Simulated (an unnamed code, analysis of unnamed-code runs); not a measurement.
# Migration in Zn3SbN3 (Cm): V_N hop (3.2 Å), charge 0, part 2 of 3

Wanted: path and barrier of a jump of N in Zn3SbN3 (Cm) at charge 0. The case: V_N hop (3.2 Å), in a cell of 56 host atoms with 1 N taken out.

unnamed code; plane-wave PAW DFT, PBEsol; nudged elastic band between two relaxed defect structures.

So far: Starting point; Relaxation of the start point, charge 0.

### Step 3. Relaxation of the end point, charge 0

Level of this step: plane-wave PAW DFT, PBEsol; relaxation of all atoms of a defect supercell (unnamed code).

The end point is relaxed in the same cell and settings, so that the two energies compare. Atoms more than 3.2 Å from the middle of the hop start where the first relaxation left them, the nearer ones on or close to their ideal places, with small random displacements.

q0_M1.end/input.yaml reads:

```yaml
crystal:
  lattice:
    - [6.75971426, -6.53433939, 0.00612541]
    - [6.75971426, 6.53433939, 0.00612541]
    - [-6.39637934, 0.0, 9.04065438]
  atoms:
    - { symbol: Zn, position: [0.18680194, 0.18700765, 0.44124322] }
    - { symbol: Zn, position: [0.33807184, 0.1143826, 0.23746223] }
    - { symbol: Zn, position: [0.11426927, 0.33833543, 0.23762975] }
    - { symbol: Sb, position: [0.46963901, 0.46963901, 0.50000293] }
    - { symbol: "N", position: [0.02032513, 0.29232279, 0.34854001] }
    - { symbol: "N", position: [0.29204435, 0.02049891, 0.34836949] }
    - { symbol: "N", position: [0.15062615, 0.15090004, 0.09369376] }
    - { symbol: Zn, position: [0.17835482, 0.17849859, 0.94061834] }
    - { symbol: Zn, position: [0.34325248, 0.12315339, 0.73881451] }
    - { symbol: Zn, position: [0.12312651, 0.34333512, 0.73883372] }
    - { symbol: Sb, position: [0.4707009, 0.47078544, 1.00064535] }
    - { symbol: "N", position: [0.02916458, 0.29346139, 0.8475473] }
    - { symbol: "N", position: [0.29329421, 0.02928312, 0.84755356] }
    - { symbol: "N", position: [0.15548548, 0.15554518, 0.59201241] }
    - { symbol: Zn, position: [0.17849326, 0.67849326, 0.44043488] }
    - { symbol: Zn, position: [0.34319894, 0.62155238, 0.24001245] }
    - { symbol: Zn, position: [0.11811787, 0.83830447, 0.2408274] }
    - { symbol: Sb, position: [0.46991429, 0.96798647, 0.5035886] }
    - { symbol: "N", position: [0.02399709, 0.79125796, 0.3504968] }
    - { symbol: "N", position: [0.650639, 0.650639, 0.593905] }
    - { symbol: "N", position: [0.15345984, 0.65334226, 0.09305134] }
    - { symbol: Zn, position: [0.17982321, 0.68095215, 0.93937278] }
    - { symbol: Zn, position: [0.3423308, 0.61940047, 0.73731365] }
    - { symbol: Zn, position: [0.12051989, 0.84391824, 0.73770598] }
    - { symbol: Sb, position: [0.47228442, 0.96758292, 0.99359337] }
    - { symbol: "N", position: [0.02809499, 0.79458451, 0.84818962] }
    - { symbol: "N", position: [0.29484825, 0.52973261, 0.84995302] }
    - { symbol: "N", position: [0.15016663, 0.6503933, 0.59392611] }
    - { symbol: Zn, position: [0.67337839, 0.17322431, 0.43709204] }
    - { symbol: Zn, position: [0.83815576, 0.11834214, 0.24087149] }
    - { symbol: Zn, position: [0.62031666, 0.34230739, 0.23973983] }
    - { symbol: Sb, position: [0.96782222, 0.47016903, 0.50369691] }
    - { symbol: "N", position: [0.52893677, 0.29398648, 0.34957044] }
    - { symbol: "N", position: [0.79126225, 0.02401281, 0.35046989] }
    - { symbol: "N", position: [0.65320214, 0.1535957, 0.09307751] }
    - { symbol: Zn, position: [0.68088789, 0.18015012, 0.93949212] }
    - { symbol: Zn, position: [0.84370313, 0.12072474, 0.73776826] }
    - { symbol: Zn, position: [0.61909552, 0.34243941, 0.73715618] }
    - { symbol: Sb, position: [0.96746533, 0.4724298, 0.99361702] }
    - { symbol: "N", position: [0.52956408, 0.29499009, 0.84989219] }
    - { symbol: "N", position: [0.79442557, 0.02838578, 0.84833277] }
    - { symbol: "N", position: [0.65024063, 0.15028989, 0.59385246] }
    - { symbol: Zn, position: [0.67849326, 0.67849326, 0.44043488] }
    - { symbol: Zn, position: [0.83488493, 0.62442514, 0.25065902] }
    - { symbol: Zn, position: [0.62424915, 0.8350087, 0.25050116] }
    - { symbol: Sb, position: [0.97436031, 0.97439093, 0.50387134] }
    - { symbol: "N", position: [0.52893677, 0.79398648, 0.34957044] }
    - { symbol: "N", position: [0.7840857, 0.53523761, 0.36353995] }
    - { symbol: "N", position: [0.65298867, 0.65300053, 0.09499838] }
    - { symbol: Zn, position: [0.67848571, 0.67864668, 0.93958266] }
    - { symbol: Zn, position: [0.83606849, 0.62754179, 0.72949966] }
    - { symbol: Zn, position: [0.62155238, 0.84319894, 0.74001245] }
    - { symbol: Sb, position: [0.96879503, 0.96901814, 0.99979489] }
    - { symbol: "N", position: [0.52980308, 0.78859955, 0.83769581] }
    - { symbol: "N", position: [0.78840804, 0.52987459, 0.83766886] }
basis:
  ecutwfc: 420
  xc_grid: 2
hamiltonian:
  xc: pbesol
kpoints:
  mp_grid: { grid: [1, 1, 1], shift: [0.25, 0.25, 0.25] }
magnetization:
  spin_polarized: true
  initial_magnetization: 1
  spin_locking: { lock_magnetization: hard }
scf:
  occupations: { method: fixed }
  max_iter: 100
output:
  forces: true
relax:
  f_tol: 0.02
  max_steps: 70
  random_displacement: { amplitude: 0.01, seed: 1693 }
```

Started as:

```
dft run input.yaml --threads 32 --pin off --max-ram 84787MiB --backend cuda --events-out ev --progress --plain --runs-dir out --max-vram 78GiB
```

What it wrote:

```text
[...]
Crystal: 55 atoms, lattice volume = 799.168 Å³
Basis set: ecut = 420 eV, 15649 PW (Γ), exchange–correlation on 128×128×150 points (8 copies of the dense FFT grid, shifted against one another)
Bands: 317, of which v1, the nominal top of the filled ones, is band 262 counted from 1 (261 counted from 0)
[...]
k-points: 1
[...]
SCF iter  11: F=-138705.333302 eV  HF=-138705.333301 eV  |F-HF|=3.12e-7  |Δ(HF+E_count)|=   6.03e-7  Δρ=5.46e-6 (↑5.46e-6 ↓5.46e-6)  dr2=1.06e-6  dr2_m=1.73e-9  M=1.000 μB ∫|m|=1.069 μB  ethr=1.91e-9  [...]
SCF 1 converged in 11 iterations: F = -138705.333302 eV  dr2 = 1.06e-6
[...]
relax step   1: F+E_penalty+E_count = -138705.33330153 eV  Δ(F+E_penalty+E_count) = +0.000e0 eV  max|allowed force component| = 2.294e0 eV/Å  Δτ_max = 0.0000 Å  (11 SCF iters, dr2 threshold 1.00e-5 eV [...]
[...]
SCF 2 converged in 7 iterations: F = -138706.022258 eV  dr2 = 1.21e-5
[...]
SCF 6 converged in 7 iterations: F = -138706.360962 eV  dr2 = 4.68e-8
relax step   6: F+E_penalty+E_count = -138706.36096238 eV  Δ(F+E_penalty+E_count) = -1.886e-3 eV  max|allowed force component| = 1.545e-2 eV/Å  Δτ_max = 0.0165 Å  (7 SCF iters, accepted)
SCF converged after 7 iterations
[...]
--- Relaxed structure (6 steps of the walk, 6 accepted, 0 SCFs on fresh bases) ---
[...]
```

Elapsed: 5 s, on 1 × NVIDIA GB200 with 32 threads of Arm Neoverse V2, shared host; peak memory 1.3 GiB; 18 s of CPU time.

Step by step:

```tsv
step	energy less that of the first step (eV)	largest force component (eV/Å)
1	0.0000	2.2938
2	-0.6890	1.1603
3	-0.9780	0.1788
4	-1.0014	0.1613
5	-1.0258	0.0388
6	-1.0277	0.0155
```

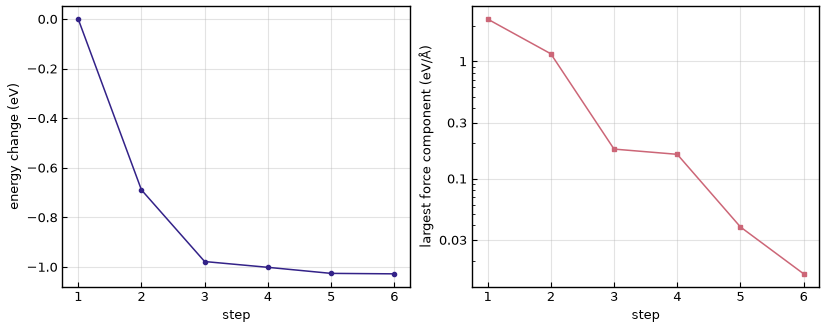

Energy and largest force along the relaxation.

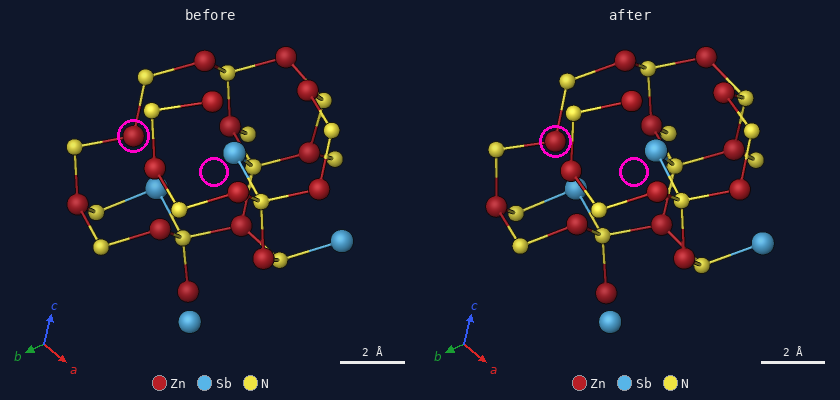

Before and after: the atoms that start within 5 Å of the centre. Zn15, which moves most, is ringed if it is among them. A ring with no atom in it marks the middle of the ideal hop. Bonds to atoms that aren't drawn are left out.

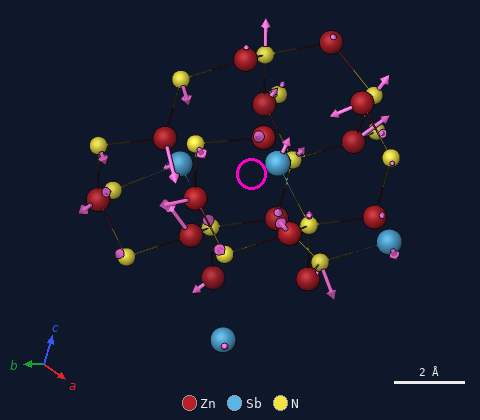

Displacements in the relaxation from the typed sites near the centre, exaggerated; the longest in the cell stands for 0.23 Å. A ring marks the middle of the ideal hop wherever no atom is near it. Bonds to atoms that aren't drawn are left out.

The atoms that moved most (Å, from the sites as typed, ahead of the random displacement):

```tsv
atom	dx	dy	dz	length
Zn15	-0.039	-0.132	-0.187	0.232
Zn3	0.126	0.153	-0.047	0.203
Zn16	-0.149	0.125	0.050	0.201
Zn51	-0.028	-0.100	0.153	0.184
N48	0.100	-0.105	-0.105	0.179
Zn44	0.084	-0.087	-0.102	0.158
N54	-0.065	0.048	0.132	0.155
Zn38	0.019	0.098	-0.092	0.135
```

Neighbours of N20 at the end:

```tsv
atom	distance (Å)
Zn43	1.935
Zn52	1.962
Zn51	1.963
Sb4	2.049
N33	3.171
N55	3.184
N54	3.252
N47	3.272
N48	3.290
```

Numbers from this step:

```yaml
free_energy: -138706.3610 eV
total_moment: 1 μB
integral_of_the_absolute_spin_density: 1.090 μB
spin_contamination: 0.002033
r_m_s_move_of_the_farther_half_of_the_atoms: 0.04027 Å
largest_move_from_the_ideal_geometry_of_this_structure_a_common_shift_of_the_far_atoms_taken_out: 0.2285 Å
```

The relaxation gained 1.028 eV and ended with a largest force component of 0.015 eV/Å. The end lies 0.280 eV above the start.

### Step 4. Nudged elastic band, charge 0

5 movable images are laid between the ends on a pair-potential path, which keeps atoms from colliding in the first guess. Each image feels the true force across the path and a spring force along it. The highest image is set to climb to the top of the path.

This step: plane-wave PAW DFT, PBEsol; nudged elastic band between two relaxed defect structures.

q0_M1.neb/input.yaml reads:

```yaml
crystal:
  lattice:
    - [6.75971426, -6.53433939, 0.00612541]
    - [6.75971426, 6.53433939, 0.00612541]
    - [-6.39637934, 0.0, 9.04065438]
  atoms:
    - { symbol: Zn, position: [0.18747698, 0.18789125, 0.44097701] }
    - { symbol: Zn, position: [0.33874689, 0.1152662, 0.23719601] }
    - { symbol: Zn, position: [0.11494432, 0.33921903, 0.23736353] }
    - { symbol: Sb, position: [0.46074673, 0.46084005, 0.49243774] }
    - { symbol: "N", position: [0.02100017, 0.29320639, 0.3482738] }
    - { symbol: "N", position: [0.29271939, 0.02138251, 0.34810328] }
    - { symbol: "N", position: [0.1513012, 0.15178364, 0.09342754] }
    - { symbol: Zn, position: [0.17902986, 0.17938219, 0.94035213] }
    - { symbol: Zn, position: [0.34392752, 0.12403699, 0.73854829] }
    - { symbol: Zn, position: [0.12380155, 0.34421872, 0.7385675] }
    - { symbol: Sb, position: [0.47137594, 0.47166903, 1.00037914] }
    - { symbol: "N", position: [0.02983962, 0.29434499, 0.84728108] }
    - { symbol: "N", position: [0.29396926, 0.03016671, 0.84728735] }
    - { symbol: "N", position: [0.15616052, 0.15642878, 0.59174619] }
    - { symbol: Zn, position: [0.17405634, 0.6744368, 0.43700469] }
    - { symbol: Zn, position: [0.34280351, 0.62137279, 0.23949443] }
    - { symbol: Zn, position: [0.11879291, 0.83918807, 0.24056118] }
    - { symbol: Sb, position: [0.47058933, 0.96887006, 0.50332238] }
    - { symbol: "N", position: [0.02467214, 0.79214156, 0.35023058] }
    - { symbol: "N", position: [0.28591009, 0.52406848, 0.34270845] }
    - { symbol: "N", position: [0.15413488, 0.65422585, 0.09278513] }
    - { symbol: Zn, position: [0.18049825, 0.68183574, 0.93910657] }
    - { symbol: Zn, position: [0.34300584, 0.62028407, 0.73704744] }
    - { symbol: Zn, position: [0.12119494, 0.84480184, 0.73743976] }
    - { symbol: Sb, position: [0.47295947, 0.96846652, 0.99332716] }
    - { symbol: "N", position: [0.02877003, 0.79546811, 0.84792341] }
    - { symbol: "N", position: [0.29552329, 0.53061621, 0.84968681] }
    - { symbol: "N", position: [0.15084168, 0.6512769, 0.5936599] }
    - { symbol: Zn, position: [0.67405343, 0.17410791, 0.43682582] }
    - { symbol: Zn, position: [0.8388308, 0.11922573, 0.24060527] }
    - { symbol: Zn, position: [0.6209917, 0.34319098, 0.23947362] }
    - { symbol: Sb, position: [0.96849727, 0.47105262, 0.50343069] }
    - { symbol: "N", position: [0.52373746, 0.28599075, 0.34255403] }
    - { symbol: "N", position: [0.7919373, 0.02489641, 0.35020368] }
    - { symbol: "N", position: [0.65387718, 0.1544793, 0.0928113] }
    - { symbol: Zn, position: [0.68156293, 0.18103372, 0.93922591] }
    - { symbol: Zn, position: [0.84437818, 0.12160834, 0.73750205] }
    - { symbol: Zn, position: [0.61977056, 0.34332301, 0.73688996] }
    - { symbol: Sb, position: [0.96814037, 0.47331339, 0.99335081] }
    - { symbol: "N", position: [0.53023912, 0.29587368, 0.84962597] }
    - { symbol: "N", position: [0.79510062, 0.02926937, 0.84806656] }
    - { symbol: "N", position: [0.65091567, 0.15117349, 0.59358625] }
    - { symbol: Zn, position: [0.68606602, 0.68663917, 0.48461885] }
    - { symbol: Zn, position: [0.83555997, 0.62530873, 0.25039281] }
    - { symbol: Zn, position: [0.62492419, 0.8358923, 0.25023494] }
    - { symbol: Sb, position: [0.97503535, 0.97527453, 0.50360513] }
    - { symbol: "N", position: [0.53565791, 0.78520733, 0.36311104] }
    - { symbol: "N", position: [0.78476074, 0.53612121, 0.36327374] }
    - { symbol: "N", position: [0.65366372, 0.65388413, 0.09473216] }
    - { symbol: Zn, position: [0.67916075, 0.67953027, 0.93931644] }
    - { symbol: Zn, position: [0.83674353, 0.62842539, 0.72923345] }
    - { symbol: Zn, position: [0.62783194, 0.83726642, 0.72908038] }
    - { symbol: Sb, position: [0.96947008, 0.96990173, 0.99952867] }
    - { symbol: "N", position: [0.53047812, 0.78948314, 0.8374296] }
    - { symbol: "N", position: [0.78908308, 0.53075819, 0.83740264] }
basis:
  ecutwfc: 420
  xc_grid: 2
hamiltonian:
  xc: pbesol
kpoints:
  mp_grid: { grid: [1, 1, 1], shift: [0.25, 0.25, 0.25] }
magnetization:
  spin_polarized: true
  initial_magnetization: 1
  spin_locking: { lock_magnetization: hard }
scf:
  occupations: { method: fixed }
  max_iter: 100
output:
  forces: true
neb:
  images: 5
  f_tol: 0.04
  climbing: true
  initial_path: idpp
  max_iterations: 45
  order_check: false
  final_atoms:
    - { symbol: Zn, position: [0.17807769, 0.18028627, 0.43794056] }
    - { symbol: Zn, position: [0.34201739, 0.13166634, 0.24511699] }
    - { symbol: Zn, position: [0.11010731, 0.35855077, 0.23300328] }
    - { symbol: Sb, position: [0.47465234, 0.47492433, 0.51166374] }
    - { symbol: "N", position: [0.02928265, 0.29580208, 0.347364] }
    - { symbol: "N", position: [0.29350514, 0.02904818, 0.34843005] }
    - { symbol: "N", position: [0.15617423, 0.16643854, 0.09944298] }
    - { symbol: Zn, position: [0.1815867, 0.18279768, 0.94025468] }
    - { symbol: Zn, position: [0.34311912, 0.123553, 0.73885669] }
    - { symbol: Zn, position: [0.12018003, 0.34262495, 0.73838924] }
    - { symbol: Sb, position: [0.46958985, 0.46821622, 0.99864817] }
    - { symbol: "N", position: [0.02687212, 0.2934832, 0.84763349] }
    - { symbol: "N", position: [0.29496004, 0.03069179, 0.84947005] }
    - { symbol: "N", position: [0.15164271, 0.15317197, 0.5919841] }
[... 3 lines left out ...]
    - { symbol: Sb, position: [0.46670258, 0.97050481, 0.50146586] }
    - { symbol: "N", position: [0.03021846, 0.79191926, 0.34668357] }
[... 5 lines left out ...]
    - { symbol: Sb, position: [0.47081909, 0.97405, 1.00250447] }
[... 6 lines left out ...]
    - { symbol: Sb, position: [0.97460958, 0.4729968, 0.50141182] }
[... 4 lines left out ...]
    - { symbol: Zn, position: [0.83980916, 0.12395151, 0.74038968] }
    - { symbol: Zn, position: [0.60894173, 0.34823175, 0.72765172] }
    - { symbol: Sb, position: [0.96533247, 0.46787552, 0.99754751] }
    - { symbol: "N", position: [0.52921799, 0.294988, 0.84712502] }
    - { symbol: "N", position: [0.79656729, 0.03155107, 0.85327709] }
    - { symbol: "N", position: [0.65021281, 0.14982017, 0.59292651] }
    - { symbol: Zn, position: [0.67611047, 0.67614579, 0.4418742] }
    - { symbol: Zn, position: [0.84317191, 0.62039386, 0.24002977] }
    - { symbol: Zn, position: [0.61831343, 0.83741966, 0.2427314] }
    - { symbol: Sb, position: [0.97289196, 0.96837019, 0.49975293] }
    - { symbol: "N", position: [0.51921219, 0.785707, 0.34941059] }
    - { symbol: "N", position: [0.79471986, 0.53078739, 0.35254112] }
    - { symbol: "N", position: [0.65201671, 0.65180636, 0.09535313] }
    - { symbol: Zn, position: [0.67777757, 0.67810432, 0.94079744] }
    - { symbol: Zn, position: [0.85036991, 0.62758251, 0.74699254] }
    - { symbol: Zn, position: [0.62593937, 0.84597196, 0.74681447] }
    - { symbol: Sb, position: [0.97757238, 0.97634826, 1.00295912] }
    - { symbol: "N", position: [0.52895086, 0.79611057, 0.85289979] }
    - { symbol: "N", position: [0.7923635, 0.5297963, 0.84768195] }
```

What it wrote:

```text
Warning: neb: disabling space-group detection — the band's intermediate images generally break the endpoint symmetry, so the full k-mesh is solved, and no spatial operation symmetrises the density, ex [...]
[...]
Crystal: 55 atoms, lattice volume = 799.168 Å³
Basis set: ecut = 420 eV, 15649 PW (Γ), exchange–correlation on 128×128×150 points (8 copies of the dense FFT grid, shifted against one another)
[...]
SCF iter   1: F=—  HF=-138724.172870 eV  |F-HF|=—  |Δ(HF+E_count)|=         —  Δρ=3.90e-2 (↑3.75e-2 ↓3.90e-2)  dr2=6.27e1  dr2_m=4.26e-2  M=1.000 μB ∫|m|=1.023 μB  β_m=0.30  ethr=3.10e-3  ⟨swp⟩=4.0  H [...]
[...]
spin=Collinear: Resta preconditioning applied to the charge; magnetization (m = ρ↑ − ρ↓) channel mixes plain (no charge-response kernel on spin).
SCF iter   2: F=—  HF=-138711.765861 eV  |F-HF|=—  |Δ(HF+E_count)|=    1.24e1  Δρ=2.02e-2 (↑1.94e-2 ↓2.02e-2)  dr2=1.83e1  dr2_m=2.08e-2  M=1.000 μB ∫|m|=1.025 μB  β_m=0.44  ethr=3.10e-3  ⟨swp⟩=3.0  H [...]
[...]
SCF iter  13: F=-138706.641421 eV  HF=-138706.641421 eV  |F-HF|=4.12e-8  |Δ(HF+E_count)|=   3.83e-8  Δρ=1.37e-6 (↑1.36e-6 ↓1.37e-6)  dr2=6.70e-8  dr2_m=1.15e-11  M=1.000 μB ∫|m|=1.073 μB  ethr=1.91e-1 [...]
SCF 1 converged in 13 iterations: F = -138706.641421 eV  dr2 = 6.70e-8
[...]
SCF 17 converged in 10 iterations: F = -138705.938465 eV  dr2 = 8.08e-8
[...]
SCF 97 converged in 8 iterations: F = -138705.103561 eV  dr2 = 2.24e-8
[...]
SCF 102 converged in 11 iterations: F = -138706.360962 eV  dr2 = 5.68e-8
[...]
```

Run time: 42 s. Hardware: 1 × NVIDIA GB200 with 32 threads; peak memory 2.3 GiB.

Images along the path:

```tsv
image	path (Å)	energy (eV)	N20: x, y, z (Å)
0	0.000	0.0000	3.283, 1.556, 3.103
1	0.620	0.3410	3.494, 1.502, 3.372
2	1.239	1.1660	3.885, 1.466, 3.760
3	1.859	1.6000	4.208, 1.372, 4.154
4	2.800	1.5370	4.520, 1.083, 4.600
5	3.741	1.0140	4.723, 0.431, 5.083
6	4.683	0.2800	5.026, -0.012, 5.446
```

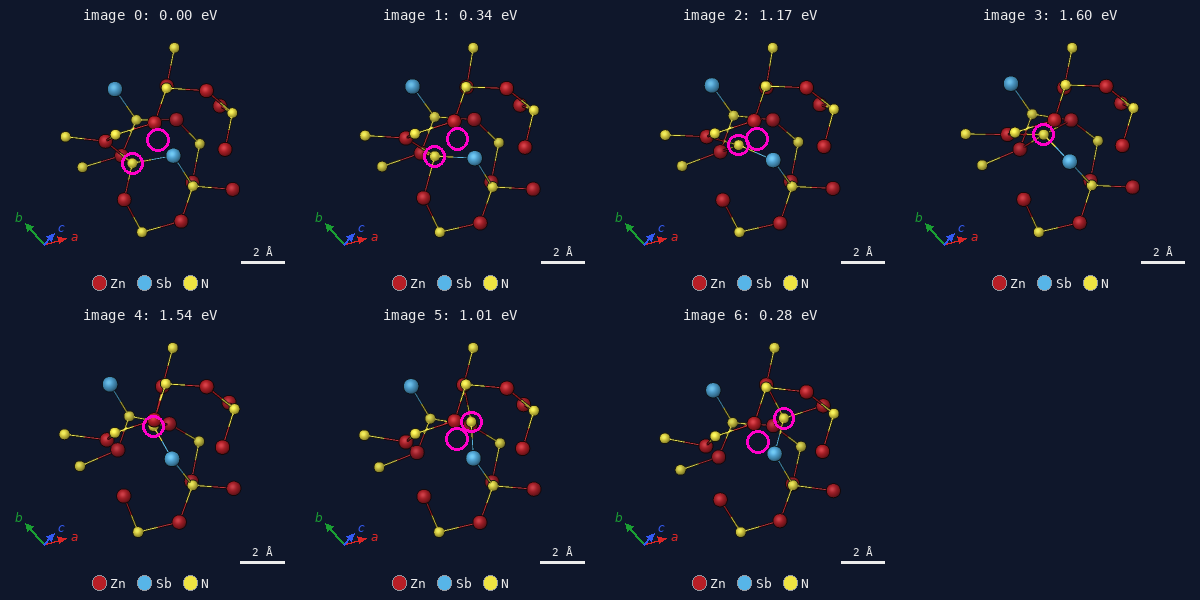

Images along the path; N20 is ringed. A ring with no atom in it marks the middle of the ideal hop.

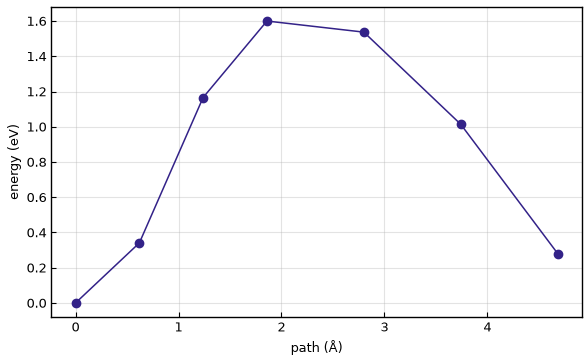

Energy along the path.

This step gave:

- free energy: -138705.0412 eV
- total moment: 1 μB
- integral of the absolute spin density: 1.114 μB
- spin contamination: 0.003027
- barrier forward: 1.600 eV
- barrier backward: 1.320 eV
- end less start: 0.2805 eV
- hop length: 3.314 Å

Track of the atom that was set to move:

```tsv
image	x (Å)	y (Å)	z (Å)	nearest neighbour	distance (Å)
0	3.283	1.556	3.103	Zn	1.944
1	3.494	1.502	3.372	Zn	1.923
2	3.885	1.466	3.76	Zn	1.932
3	4.208	1.372	4.154	Zn	2.052
4	4.52	1.083	4.6	Zn	1.986
5	4.723	0.431	5.083	Zn	1.902
6	5.026	-0.012	5.446	Zn	1.935
```

The band met its tolerance of 0.04 eV/Å after 20 iterations, with image 3 on top (the start counts as 0). N20, which moves farthest between the ends, has 3 Zn at 1.95 to 1.98 Å and 1 Sb at 2.07 Å nearest at the start and 3 Zn at 2.05 to 2.23 Å and 1 Sb at 2.07 Å at the top.

(Continued in part 3 of 3.)

[Logs are printed without paths, hosts, clocks, repeated set-up lines and the standing remarks that a program may print on its own settings, such as how far it seeks lower states.]

[Hosts, paths, dates, database ids (printed as entryN), source tags and the programs' standing remarks are cut or masked in the printed files.]
